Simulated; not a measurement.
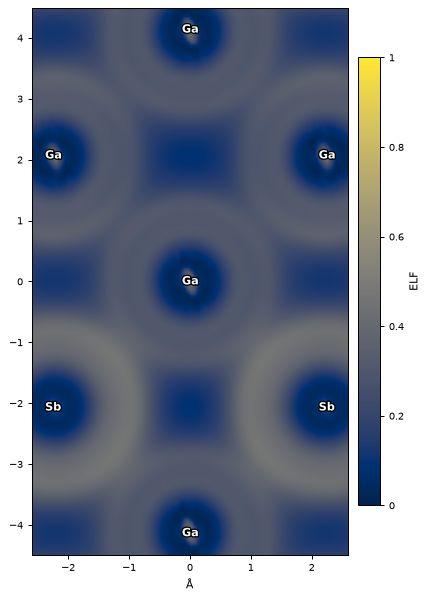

The picture shows: Ga$_{3}$Sb. ELF on the (100) plane of the conventional cell.

Space group I4/mmm; a structure from a database of computed crystals, not necessarily the ambient phase; PAW files of the earlier set (soft_1).

These are results of DFT PBE+D3(BJ), scalar-relativistic, plane waves, PAW, not measurements.

The calculation's input:

```
crystal:
  lattice:
    - [-2.246969748, 2.246969748, 4.1353049644]
    - [2.246969748, -2.246969748, 4.1353049644]
    - [2.246969748, 2.246969748, -4.1353049644]
  atoms:
    - { symbol: Ga, position: [0.75, 0.25, 0.5] }
    - { symbol: Ga, position: [0.25, 0.75, 0.5] }
    - { symbol: Ga, position: [0.5, 0.5, 0.0] }
    - { symbol: Sb, position: [0.0, 0.0, 0.0] }
basis:
  ecutwfc: 420
kpoints:
  mp_grid: { grid: [12, 12, 12] }
hamiltonian:
  xc: pbe
  pseudopotentials: { kind: paw, paw: { folder: soft_1 } }
  dispersion: d3bj
scf:
  occupations: { method: gaussian, width: 0.15 }
output:
  forces: true
  stress: true
  eigenvalues: true
  write_density: true
  write_potential: true
  elf: true
  volumetric_format: npy
```

Run with:

```sh
dft run input.yaml --threads 2 --pin off --max-ram 4096MiB --backend cpu --events-out ev --progress --plain --runs-dir out
```

Below, planes, directions and counts refer to the conventional cell (a = 4.49 Å, b = 4.49 Å, c = 8.27 Å, α = 90.00°, β = 90.00°, γ = 90.00°).

### Read the bonding off the picture.

Atoms in the plane: Ga and Sb.
Ga–Sb (3.05 Å): the ELF is about 0.40 at the midpoint.

### Metal or insulator at this level of theory?

It is metallic or semimetallic at this level of theory: no gap opens.

Time and hardware: the PBE+D3(BJ) single point behind this (4 atoms in its input) needed 36 s (wall time) on 2 threads of Arm Neoverse N1, with a peak memory of 0.57 GiB. The host was shared with other jobs. The program was a development build.
